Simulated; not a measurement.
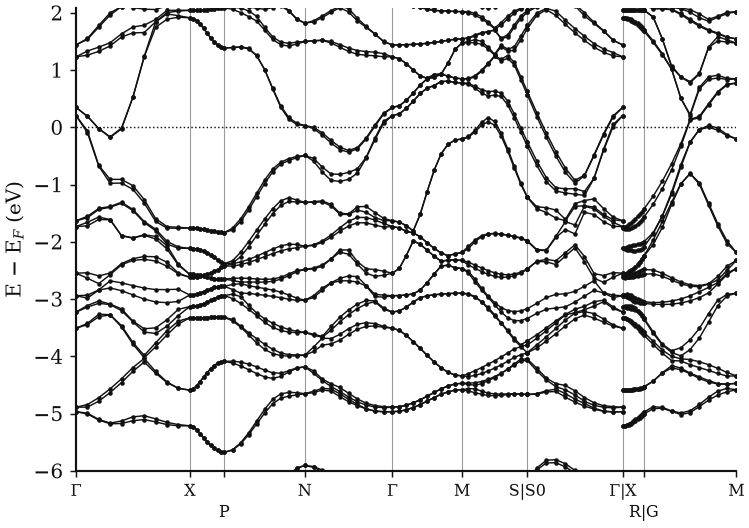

Band structure of LaSi$_{3}$Rh, space group I4mm, 5 atoms in the cell, LaSi3Rh type. Level of theory: DFT PBE, spin-orbit coupling, plane waves, PAW, 8×8×8 k mesh, Gaussian smearing of 0.05 eV. Energies are counted from the Fermi level.

A metal: bands cross the Fermi level along this path. At M the nearest levels lie 0.20 eV below and 0.77 eV above the Fermi level.

The PBE single point with spin-orbit coupling behind this (5 atoms in its input) took 87 s on 8 threads of AMD EPYC (Zen 3), with a peak memory of 1.6 GiB. The host was shared, and the program was a development build.
